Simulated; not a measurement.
# SiBiS: what a guessed cell relaxes into, part 3 of 4

Aim: relax a trial structure of SiBiS and see where it ends.

DFT PBE, scalar-relativistic, plane waves, PAW.

## Step 5: Relaxation on the finer mesh

The end of the coarse run is made exact in the group found at a tolerance of 0.06 Å and reduced to its primitive cell.

input.yaml

```yaml
crystal:
  lattice:
    - [5.287297586, 0.0, 0.0]
    - [-2.643648793, 4.5789340269, 0.0]
    - [0.0, 0.0, 5.5474936202]
  atoms:
    - { symbol: Si, position: [0.0, 0.0, 0.5] }
    - { symbol: Si, position: [0.0, 0.0, 0.0] }
    - { symbol: Bi, position: [0.6666666667, 0.3333333333, 0.25] }
    - { symbol: Bi, position: [0.3333333333, 0.6666666667, 0.75] }
    - { symbol: S, position: [0.3333333333, 0.6666666667, 0.25] }
    - { symbol: S, position: [0.6666666667, 0.3333333333, 0.75] }
basis:
  ecutwfc: 420
kpoints:
  mp_grid: { grid: [12, 12, 8] }
hamiltonian:
  xc: pbe
scf:
  occupations: { method: gaussian, width: 0.1 }
output:
  forces: true
  stress: true
  eigenvalues: true
  write_density: true
  write_potential: true
  elf: true
  volumetric_format: npy
relax:
  adjacent_minimum: "off"
  f_tol: 0.01
  max_steps: 80
  cell: { stress_tol: 0.05 }
```

The run is started by

```console
$ dft run input.yaml --threads 1 --pin off --max-ram 2560MiB --backend cpu --events-out ev --progress --plain --runs-dir out
```

Log:

```text
Warning: RAYON_NUM_THREADS=1 ignored (pool sized by the plan → 1); use --threads N
Engine: dft, aarch64-unknown-linux-gnu
Pseudopotentials: kind: paw
Pseudopotential: Si, paw, valence charge 4, recommended cutoff 420 eV (normal), Si.paw
Pseudopotential: Bi, paw, valence charge 15, recommended cutoff 420 eV (normal), Bi.paw
Pseudopotential: S, paw, valence charge 6, recommended cutoff 420 eV (normal), S.paw
Functional definition: PBE
  parameter kappa = 0.804
  parameter beta = 0.06672455060314922
  exchange = pbe_x(kappa = kappa, mu = beta*pi^2/3)
  correlation = pbe_c(beta = beta)
Crystal: 6 atoms, lattice volume = 134.306 Å³
Basis set: ecut = 420 eV, 2617 PW (Γ), exchange–correlation on 72×72×80 points (8 copies of the dense FFT grid, shifted against one another)
Bands: 31, of which v1, the nominal top of the filled ones, is band 25 counted from 1 (24 counted from 0)
Symmetry: 24 space group operations
Space group: P63/mmc (ITA 194), of the structure as read, at distance tolerance 5.1e-5 Å
k-points: 95 of 1152
Non-local potential: Si, projectors of the file, l = 0: 2, l = 1: 2, l = 2: 2
Non-local potential: Bi, projectors of the file, l = 0: 2, l = 1: 2, l = 2: 2, l = 3: 2
Non-local potential: S, projectors of the file, l = 0: 2, l = 1: 2, l = 2: 2
PAW form: soft (Blöchl's): semilocal exchange-correlation on the pseudo side does not see the compensation charge
PAW one-centre angular grid: Si, 110 points (default); XC on 64 Gauss nodes
PAW one-centre angular grid: Bi, 590 points (default); XC on 64 Gauss nodes
PAW one-centre angular grid: S, 110 points (default); XC on 64 Gauss nodes
Initial density: superposition of atomic densities (neutral atoms: chi_scale 0, normalization atom), corrected by the library's trained network
Initial wavefunctions: pseudopotential atomic-orbital guess
Functional: x = pbe(κ = 0.804, μ = 0.2195149727645171), c = pbe(β = 0.06672455060314922)
SCF iter   1: F=—  HF=-27866.104095 eV  |F-HF|=—  |Δ(HF+E_count)|=         —  Δρ=2.61e-3  dr2=1.52e-2  ethr=1.77e-3  ⟨swp⟩=7.3  Hψ=13568  notcnv=0
preconditioner: auto → Kerker (q_TF=auto, 2.314 Å⁻¹)  [metal: Δε(μ)=0.013 eV  Ē_g=7.579 eV  σ=0.100 eV  W_gap=0.07  n_scr=22 (ndim 8)  ℏωp=17.5 eV  f_vac=0.000  D(μ)=4.42/eV (n_scr^D=28)]
SCF iter   2: F=—  HF=-27866.100374 eV  |F-HF|=—  |Δ(HF+E_count)|=   3.72e-3  Δρ=1.24e-3  dr2=2.50e-3  ethr=3.03e-5  ⟨swp⟩=2.3  Hψ=5977  notcnv=0
SCF iter   3: F=—  HF=-27866.100388 eV  |F-HF|=—  |Δ(HF+E_count)|=   1.48e-5  Δρ=4.18e-4  dr2=2.31e-4  ethr=5.00e-6  ⟨swp⟩=2.5  Hψ=3882  notcnv=0
SCF iter   4: F=—  HF=-27866.100403 eV  |F-HF|=—  |Δ(HF+E_count)|=   1.45e-5  Δρ=7.62e-5  dr2=9.19e-6  ethr=4.62e-7  ⟨swp⟩=2.9  Hψ=5398  notcnv=0
SCF iter   5: F=—  HF=-27866.100458 eV  |F-HF|=—  |Δ(HF+E_count)|=   5.52e-5  Δρ=2.68e-5  dr2=1.03e-6  ethr=1.84e-8  ⟨swp⟩=2.9  Hψ=4862  notcnv=0
SCF iter   6: F=-27866.100458 eV  HF=-27866.100458 eV  |F-HF|=1.11e-8  |Δ(HF+E_count)|=   3.02e-7  Δρ=6.42e-6  dr2=6.08e-8  ethr=2.00e-10  ⟨swp⟩=10.5  Hψ=23439  notcnv=0
SCF 1 converged in 6 iterations: F = -27866.100458 eV  dr2 = 6.08e-8
relax step   1: F+E_penalty+E_count = -27866.10045844 eV  Δ(F+E_penalty+E_count) = +0.000e0 eV  max|allowed force component| = 1.110e-16 eV/Å  Δτ_max = 0.0000 Å  P = -0.068 GPa  Ω = 134.306 Å³  (6 SCF iters, dr2 threshold 1.00e-7 eV, accepted)
Crystal: 6 atoms, lattice volume = 135.496 Å³
Basis set: ecut = 420 eV, 2629 PW (Γ), exchange–correlation on 72×72×80 points (8 copies of the dense FFT grid, shifted against one another)
Initial density: handed on by an earlier stage of this run
Initial wavefunctions: those handed on with the density
iter 1 solved again at ethr=1.02e-5 eV; its pass at ethr=3.10e-3 eV (dr2=5.10e-3 eV) is discarded
SCF iter   1: F=—  HF=-27866.128871 eV  |F-HF|=—  |Δ(HF+E_count)|=         —  Δρ=1.17e-3  dr2=5.11e-3  ethr=1.02e-5  ⟨swp⟩=2.1  Hψ=18689  notcnv=0
preconditioner: auto → Kerker (q_TF=auto, 2.311 Å⁻¹)  [metal: Δε(μ)=0.007 eV  Ē_g=7.560 eV  σ=0.100 eV  W_gap=0.04  n_scr=22 (ndim 8)  ℏωp=17.5 eV  f_vac=0.000  D(μ)=3.14/eV (n_scr^D=20)]
SCF iter   2: F=—  HF=-27866.127992 eV  |F-HF|=—  |Δ(HF+E_count)|=   8.79e-4  Δρ=4.65e-4  dr2=7.39e-4  ethr=1.02e-5  ⟨swp⟩=1.7  Hψ=3127  notcnv=0
SCF iter   3: F=—  HF=-27866.127849 eV  |F-HF|=—  |Δ(HF+E_count)|=   1.43e-4  Δρ=1.37e-4  dr2=3.80e-5  ethr=1.48e-6  ⟨swp⟩=1.9  Hψ=3213  notcnv=0
SCF iter   4: F=—  HF=-27866.127922 eV  |F-HF|=—  |Δ(HF+E_count)|=   7.30e-5  Δρ=3.24e-5  dr2=1.31e-6  ethr=7.61e-8  ⟨swp⟩=2.0  Hψ=3837  notcnv=0
SCF iter   5: F=-27866.127922 eV  HF=-27866.127922 eV  |F-HF|=3.43e-9  |Δ(HF+E_count)|=   1.04e-7  Δρ=6.03e-6  dr2=4.79e-8  ethr=1.20e-9  ⟨swp⟩=11.6  Hψ=23920  notcnv=0
SCF 2 converged in 5 iterations: F = -27866.127922 eV  dr2 = 4.79e-8
  Residual-converged pass: ⟨swp⟩=1.0  Hψ=3328  notcnv=0  max |occ|·‖R‖ = 7.0e-9 eV (tolerance 1.0e-8 eV)  dr2=4.79e-8  dr2_onsite=2.19e-9  max |Δocc| = 3.0e-10
relax step   2: F+E_penalty+E_count = -27866.12792169 eV  Δ(F+E_penalty+E_count) = -2.746e-2 eV  max|allowed force component| = 2.159e-16 eV/Å  Δτ_max = 0.0000 Å  P = -0.221 GPa  Ω = 135.496 Å³  energy of the carried Pulay correction = -1.529e-4 eV  (5 SCF iters, dr2 threshold 6.00e-7 eV, accepted)
Crystal: 6 atoms, lattice volume = 134.488 Å³
Basis set: ecut = 420 eV, 2593 PW (Γ), exchange–correlation on 72×72×80 points (8 copies of the dense FFT grid, shifted against one another)
iter 1 solved again at ethr=2.69e-6 eV; its pass at ethr=3.10e-3 eV (dr2=1.35e-3 eV) is discarded
SCF iter   1: F=—  HF=-27866.127309 eV  |F-HF|=—  |Δ(HF+E_count)|=         —  Δρ=8.40e-4  dr2=1.45e-3  ethr=2.69e-6  ⟨swp⟩=2.4  Hψ=18623  notcnv=0
preconditioner: auto → Kerker (q_TF=auto, 2.314 Å⁻¹)  [metal: Δε(μ)=0.036 eV  Ē_g=7.603 eV  σ=0.100 eV  W_gap=0.20  n_scr=20 (ndim 8)  ℏωp=17.5 eV  f_vac=0.000  D(μ)=2.50/eV (n_scr^D=20)]
SCF iter   2: F=—  HF=-27866.127009 eV  |F-HF|=—  |Δ(HF+E_count)|=   3.00e-4  Δρ=4.19e-4  dr2=2.92e-4  ethr=2.69e-6  ⟨swp⟩=2.1  Hψ=3556  notcnv=0
SCF iter   3: F=—  HF=-27866.127017 eV  |F-HF|=—  |Δ(HF+E_count)|=   7.52e-6  Δρ=1.22e-4  dr2=2.49e-5  ethr=5.85e-7  ⟨swp⟩=2.1  Hψ=3660  notcnv=0
SCF iter   4: F=—  HF=-27866.127012 eV  |F-HF|=—  |Δ(HF+E_count)|=   4.32e-6  Δρ=2.40e-5  dr2=1.11e-6  ethr=4.99e-8  ⟨swp⟩=2.1  Hψ=4082  notcnv=0
SCF iter   5: F=-27866.127012 eV  HF=-27866.127012 eV  |F-HF|=1.88e-8  |Δ(HF+E_count)|=   8.74e-8  Δρ=5.57e-6  dr2=4.72e-8  ethr=1.20e-9  ⟨swp⟩=10.6  Hψ=23399  notcnv=0
SCF 3 converged in 5 iterations: F = -27866.127012 eV  dr2 = 4.72e-8
  Residual-converged pass: ⟨swp⟩=1.0  Hψ=3327  notcnv=0  max |occ|·‖R‖ = 7.0e-9 eV (tolerance 1.0e-8 eV)  dr2=4.72e-8  dr2_onsite=7.19e-9  max |Δocc| = 4.9e-10
relax step   3: F+E_penalty+E_count = -27866.12701238 eV  Δ(F+E_penalty+E_count) = +9.093e-4 eV  max|allowed force component| = 9.252e-17 eV/Å  Δτ_max = 0.0000 Å  P = +0.669 GPa  Ω = 134.488 Å³  energy of the carried Pulay correction = +4.186e-5 eV  (5 SCF iters, dr2 threshold 6.00e-7 eV, rejected (line search))
Crystal: 6 atoms, lattice volume = 135.743 Å³
iter 1 solved again at ethr=5.74e-7 eV; its pass at ethr=3.10e-3 eV (dr2=2.87e-4 eV) is discarded
SCF iter   1: F=—  HF=-27866.131212 eV  |F-HF|=—  |Δ(HF+E_count)|=         —  Δρ=4.52e-4  dr2=3.90e-4  ethr=5.74e-7  ⟨swp⟩=2.8  Hψ=18226  notcnv=0
preconditioner: auto → Kerker (q_TF=auto, 2.310 Å⁻¹)  [metal: Δε(μ)=0.005 eV  Ē_g=7.552 eV  σ=0.100 eV  W_gap=0.03  n_scr=20 (ndim 8)  ℏωp=17.5 eV  f_vac=0.000  D(μ)=2.82/eV (n_scr^D=20)]
SCF iter   2: F=—  HF=-27866.131131 eV  |F-HF|=—  |Δ(HF+E_count)|=   8.04e-5  Δρ=2.66e-4  dr2=1.40e-4  ethr=5.74e-7  ⟨swp⟩=1.0  Hψ=2945  notcnv=0
SCF iter   3: F=—  HF=-27866.131094 eV  |F-HF|=—  |Δ(HF+E_count)|=   3.77e-5  Δρ=5.41e-5  dr2=5.20e-6  ethr=2.81e-7  ⟨swp⟩=2.3  Hψ=4093  notcnv=0
SCF iter   4: F=—  HF=-27866.131180 eV  |F-HF|=—  |Δ(HF+E_count)|=   8.66e-5  Δρ=1.84e-5  dr2=5.82e-7  ethr=1.04e-8  ⟨swp⟩=2.2  Hψ=4047  notcnv=0
SCF iter   5: F=—  HF=-27866.131192 eV  |F-HF|=—  |Δ(HF+E_count)|=   1.13e-5  Δρ=4.06e-6  dr2=2.38e-8  ethr=1.16e-9  ⟨swp⟩=2.7  Hψ=5424  notcnv=0
SCF iter   6: F=—  HF=-27866.131192 eV  |F-HF|=—  |Δ(HF+E_count)|=   2.30e-9  Δρ=8.35e-7  dr2=9.76e-10  ethr=4.75e-11  ⟨swp⟩=2.5  Hψ=5135  notcnv=0
SCF iter   7: F=—  HF=-27866.131192 eV  |F-HF|=—  |Δ(HF+E_count)|=  7.64e-11  Δρ=2.58e-7  dr2=9.98e-11  ethr=1.95e-12  ⟨swp⟩=2.5  Hψ=5373  notcnv=0
SCF iter   8: F=-27866.131192 eV  HF=-27866.131192 eV  |F-HF|=7.28e-12  |Δ(HF+E_count)|=  2.18e-11  Δρ=4.40e-8  dr2=2.82e-12  ethr=1.00e-12  ⟨swp⟩=6.0  Hψ=14281  notcnv=0
SCF 4 converged in 8 iterations: F = -27866.131192 eV  dr2 = 2.82e-12
relax step   4: F+E_penalty+E_count = -27866.13119156 eV  Δ(F+E_penalty+E_count) = -3.270e-3 eV  max|allowed force component| = 7.710e-17 eV/Å  Δτ_max = 0.0000 Å  P = -0.122 GPa  Ω = 135.743 Å³  energy of the carried Pulay correction = -1.755e-4 eV  (8 SCF iters, accepted)
Crystal: 6 atoms, lattice volume = 135.511 Å³
iter 1 solved again at ethr=3.22e-8 eV; its pass at ethr=3.10e-3 eV (dr2=1.61e-5 eV) is discarded
SCF iter   1: F=—  HF=-27866.131238 eV  |F-HF|=—  |Δ(HF+E_count)|=         —  Δρ=5.57e-5  dr2=1.47e-5  ethr=3.22e-8  ⟨swp⟩=3.0  Hψ=15976  notcnv=0
preconditioner: auto → Kerker (q_TF=auto, 2.311 Å⁻¹)  [metal: Δε(μ)=0.005 eV  Ē_g=7.560 eV  σ=0.100 eV  W_gap=0.03  n_scr=20 (ndim 8)  ℏωp=17.5 eV  f_vac=0.000  D(μ)=2.86/eV (n_scr^D=20)]
SCF iter   2: F=—  HF=-27866.131327 eV  |F-HF|=—  |Δ(HF+E_count)|=   8.93e-5  Δρ=3.14e-5  dr2=4.14e-6  ethr=2.94e-8  ⟨swp⟩=1.1  Hψ=2964  notcnv=0
SCF iter   3: F=—  HF=-27866.131326 eV  |F-HF|=—  |Δ(HF+E_count)|=   9.43e-7  Δρ=8.11e-6  dr2=2.04e-7  ethr=8.28e-9  ⟨swp⟩=2.0  Hψ=3570  notcnv=0
SCF iter   4: F=-27866.131326 eV  HF=-27866.131326 eV  |F-HF|=6.77e-10  |Δ(HF+E_count)|=   1.89e-8  Δρ=2.88e-6  dr2=1.33e-8  ethr=1.22e-10  ⟨swp⟩=9.4  Hψ=19725  notcnv=0
SCF 5 converged in 4 iterations: F = -27866.131326 eV  dr2 = 1.33e-8
relax step   5: F+E_penalty+E_count = -27866.13132641 eV  Δ(F+E_penalty+E_count) = -1.349e-4 eV  max|allowed force component| = 1.110e-16 eV/Å  Δτ_max = 0.0000 Å  P = -0.013 GPa  Ω = 135.511 Å³  energy of the carried Pulay correction = -1.378e-4 eV  (4 SCF iters, dr2 threshold 6.12e-8 eV, accepted)
Initial wavefunctions: pseudopotential atomic-orbital guess (no wavefunctions were taken with the density)
iter 1 solved again at ethr=1.37e-7 eV; its pass at ethr=3.10e-3 eV (dr2=6.87e-5 eV) is discarded
SCF iter   1: F=—  HF=-27866.131331 eV  |F-HF|=—  |Δ(HF+E_count)|=         —  Δρ=9.01e-5  dr2=3.54e-7  ethr=1.37e-7  ⟨swp⟩=3.2  Hψ=22555  notcnv=0
preconditioner: auto → Kerker (q_TF=auto, 2.311 Å⁻¹)  [metal: Δε(μ)=0.004 eV  Ē_g=7.560 eV  σ=0.100 eV  W_gap=0.03  n_scr=20 (ndim 8)  ℏωp=17.5 eV  f_vac=0.000  D(μ)=2.85/eV (n_scr^D=20)]
SCF iter   2: F=—  HF=-27866.131482 eV  |F-HF|=—  |Δ(HF+E_count)|=   1.51e-4  Δρ=4.58e-5  dr2=9.81e-8  ethr=7.08e-10  ⟨swp⟩=2.4  Hψ=4807  notcnv=0
SCF iter   3: F=—  HF=-27866.131499 eV  |F-HF|=—  |Δ(HF+E_count)|=   1.74e-5  Δρ=1.14e-6  dr2=1.59e-9  ethr=1.96e-10  ⟨swp⟩=2.1  Hψ=4473  notcnv=0
SCF iter   4: F=—  HF=-27866.131499 eV  |F-HF|=—  |Δ(HF+E_count)|=   1.30e-9  Δρ=6.15e-7  dr2=4.24e-10  ethr=3.19e-12  ⟨swp⟩=2.3  Hψ=5095  notcnv=0
SCF iter   5: F=-27866.131499 eV  HF=-27866.131499 eV  |F-HF|=7.28e-12  |Δ(HF+E_count)|=   1.48e-9  Δρ=1.31e-7  dr2=2.67e-11  ethr=1.00e-12  ⟨swp⟩=5.1  Hψ=15864  notcnv=0
SCF 6 converged in 5 iterations: F = -27866.131499 eV  dr2 = 2.67e-11
relax step   6: F+E_penalty+E_count = -27866.13149903 eV  Δ(F+E_penalty+E_count) = -1.726e-4 eV  max|allowed force component| = 1.480e-16 eV/Å  Δτ_max = 0.0000 Å  P = -0.013 GPa  Ω = 135.511 Å³  stress off target by 1.55e-2 GPa  SCF on the basis re-selected at this cell (its energy is not comparable with the rows above)  (5 SCF iters)
basis re-selected at this cell: Δ(F+E_penalty+E_count) = -1.726e-4 eV, ΔP = +0.001 GPa vs the last step (what re-selecting the basis moved, of the pressure what is left beyond the Pulay correction that the steps carried, after the strain that the cell walked since its last selection, with what the two solves' SCF thresholds leave and, on support functions, any second-order correction that the steps lacked; it is no measure of the basis error at this ecutwfc). This SCF's stress stands 1.55e-2 GPa from its target on what of the cell is left free (relax.cell.stress_tol is 5.00e-2 GPa) and its largest allowed force component is 1.48e-16 eV/Å (relax.f_tol is 1.00e-2 eV/Å): within both
SCF converged after 5 iterations
Free energy (F): -27866.131499 eV
Harris-Foulkes:  -27866.131499 eV  (|F-HF|=7.28e-12)
Internal energy: -27866.117250 eV  (E = F + TS)
E sigma→0 (E₀):  -27866.124374 eV
Entropy (-TS):   -0.014249 eV (-2.375 meV/atom)
Fermi energy:    9.592587 eV
--- Per-component energies (eV) ---
  E_band       = -164.933768
  E_kinetic    = 887.444472
  E_local      = -3424.414254  (includes V_loc(G=0)·N_el)
  E_nonlocal   = 1233.002756
  E_hartree    = 1138.916890
  E_xc         = -605.217205
  E_vxc        = -553.816992  (∫ρ·V_xc dr)
  E_paw        = -23549.840442  (= ΣΔE_a)
  E_vpaw       = -584.982643  (= ΣTr[D̂ρ^β])
  E_aug_tail   = -0.000849  (compensation charges beyond the density's cutoff)
  E_ewald      = -3546.008618
  E_smearing   = -0.014249  (= −TS)
  E_closure    = -0.000000  (closes the sum)
  Σ components = -27866.131499   (vs F -27866.131499, Δ=0.00e0)
--- Forces (eV/Å), atoms counted from 1 ---
  atom   1  Si     0.00000000    -0.00000000     0.00000000
  atom   2  Si     0.00000000    -0.00000000     0.00000000
  atom   3  Bi    -0.00000000     0.00000000     0.00000000
  atom   4  Bi    -0.00000000    -0.00000000     0.00000000
  atom   5  S     -0.00000000     0.00000000     0.00000000
  atom   6  S      0.00000000    -0.00000000     0.00000000
  max |Σ_I F_I| component: 1.39e-17 eV/Å
--- Stress (GPa, compression-positive) ---
       -0.011179      -0.000000       0.000000
        0.000000      -0.011179       0.000000
        0.000000       0.000000      -0.015498
  P = ⅓ Tr σ = -0.0126 GPa (-0.126 kbar)
--- Band table (eV; the first three rows and the last of 95) ---
  k-point 0: bands = ["-13.8369", "-13.8028", "-13.7729", "-13.7729", "-13.7472", "-13.7472", "-13.7040", "-13.7040", "-13.7031", "-13.7031", "-5.1991", "-3.0123", "-0.9623", "0.5293", "2.1632", "2.4046", "4.7814", "4.7814", "5.1328", "5.7827", "5.7827", "6.3370", "6.9161", "7.6525", "7.6525", "10.2479", "10.2479", "10.6554", "10.6554", "13.6389", "13.6389"]
  k-point 1: bands = ["-13.8341", "-13.8026", "-13.7724", "-13.7724", "-13.7488", "-13.7488", "-13.7034", "-13.7034", "-13.7028", "-13.7028", "-5.1306", "-3.0461", "-1.1971", "0.3470", "2.1178", "2.8360", "4.8522", "4.8522", "5.5862", "5.6090", "5.8430", "5.8430", "7.5094", "7.5094", "7.8363", "9.4579", "9.4579", "11.4774", "11.4774", "13.2969", "13.2969"]
  k-point 2: bands = ["-13.8269", "-13.8027", "-13.7707", "-13.7707", "-13.7530", "-13.7530", "-13.7021", "-13.7021", "-13.7020", "-13.7020", "-4.9260", "-3.2291", "-1.5133", "-0.1293", "2.1796", "3.5598", "5.0592", "5.0592", "5.1509", "5.9971", "5.9971", "6.6485", "7.1741", "7.1741", "8.5848", "8.5848", "9.1135", "11.8823", "12.3870", "12.3870", "13.1898"]
  k-point 94: bands = ["-13.8084", "-13.8084", "-13.7617", "-13.7617", "-13.7609", "-13.7609", "-13.7037", "-13.7037", "-13.7020", "-13.7020", "-3.5399", "-3.5399", "-2.0073", "-2.0073", "1.3978", "1.3978", "6.6208", "6.6208", "6.6426", "6.6426", "7.0889", "7.0889", "8.0148", "8.0148", "9.9781", "9.9781", "11.0588", "11.0588", "11.0713", "11.0713", "11.7517"]
--- Relaxed structure (5 steps of the walk, 4 accepted, 1 SCFs on fresh bases) ---
  F+E_penalty+E_count = -27866.13149903 eV   max|allowed force component| = 1.480e-16 eV/Å   (the final SCF, on the basis selected at the relaxed cell)
  cell:  # Å, volume = 135.5112 Å³
    - [5.365203531918929, 0.0, 0.0]
    - [-2.6826017659594643, 4.646402555115787, 0.0]
    - [0.0, 0.0, 5.435907415709517]
  atoms:
    - { symbol: Si, position: [-1.5512116614331883e-35, -3.7095166798064375e-35, 0.5] }
    - { symbol: Si, position: [7.89535388063907e-36, -3.884769436332726e-35, 0.0] }
    - { symbol: Bi, position: [0.6666666666666667, 0.33333333333333337, 0.25] }
    - { symbol: Bi, position: [0.33333333333333337, 0.6666666666666667, 0.7500000000000001] }
    - { symbol: S, position: [0.33333333333333337, 0.6666666666666667, 0.25] }
    - { symbol: S, position: [0.6666666666666667, 0.33333333333333337, 0.7500000000000001] }
```

It took 2.7 min on 1 thread of Arm Neoverse V1, shared host; peak memory 0.6 GiB.

Relaxation path:

| step | E - E(step 1) (eV/cell) | largest force component (eV/Å) | pressure (GPa) | volume (Å³) |
| --- | --- | --- | --- | --- |
| 1 | 0.0000 | 0.0000 | -0.07 | 134.31 |
| 2 | -0.0275 | 0.0000 | -0.22 | 135.50 |
| 3 | -0.0266 | 0.0000 | 0.67 | 134.49 |
| 4 | -0.0307 | 0.0000 | -0.12 | 135.74 |
| 5 | -0.0309 | 0.0000 | -0.01 | 135.51 |
| 6 | -0.0310 | 0.0000 | -0.01 | 135.51 |

Step 1 is the start. Step 6 repeats the geometry before it on a plane-wave basis chosen anew for that cell, so its energy need not be comparable with the rows above. Step 3 was tried and not accepted.

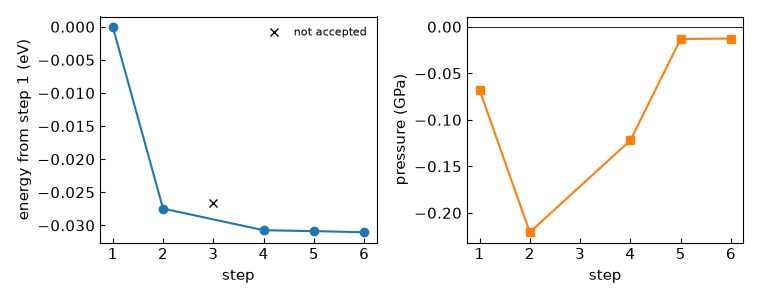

Energy and pressure along the relaxation.

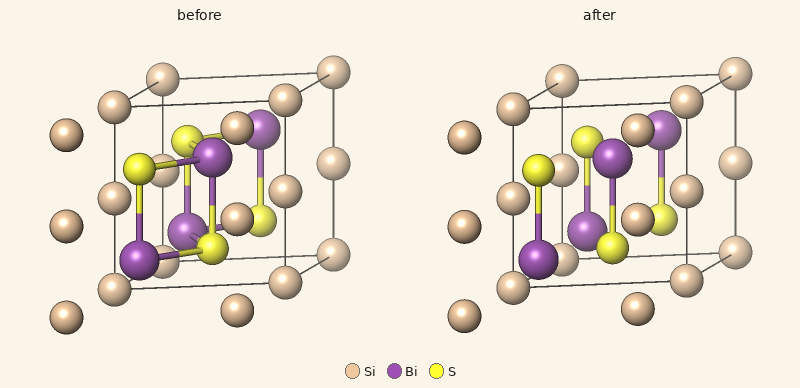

Before and after, at one scale.

|  | before | after | change |
| --- | --- | --- | --- |
| a (Å) | 5.287 | 5.365 | +1.5 % |
| b (Å) | 5.287 | 5.365 | +1.5 % |
| c (Å) | 5.547 | 5.436 | -2.0 % |
| volume (Å³/atom) | 22.38 | 22.59 | +0.9 % |
| shortest distance (Å) | 2.774 | 2.718 | -2.0 % |
| space group (0.01 Å) | P6_3/mmc | P6_3/mmc | same |

The run keeps the 24 symmetry operations of the start, so it could not have lowered the symmetry.

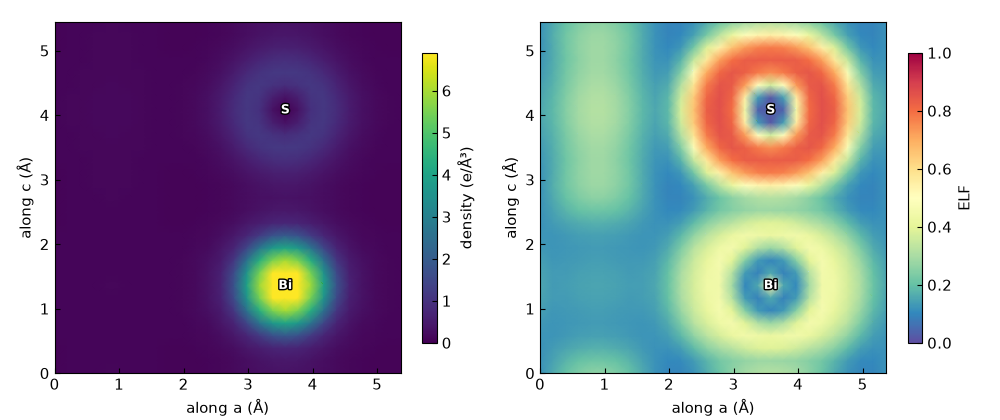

Density (left) and ELF (right) in a lattice plane of the grid's cell (edges 5.37 and 5.44 Å, at 0.333 of the third edge), which holds Bi and S. Only atoms in the plane are labelled; the density scale stops at 6.90 e/Å³. Both are smooth fields of the valence electrons: close to the nuclei they are not physical.

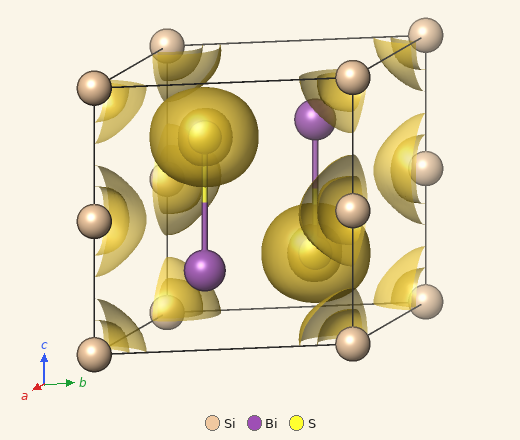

Surface of ELF = 0.75, drawn in one cell.

Maxima of ELF outside the ion cores: 0.88 in the shell around S, 0.9 Å from S; 0.81 in the shell around Si, 0.9 Å from Si.

[end of part 3 of 4]
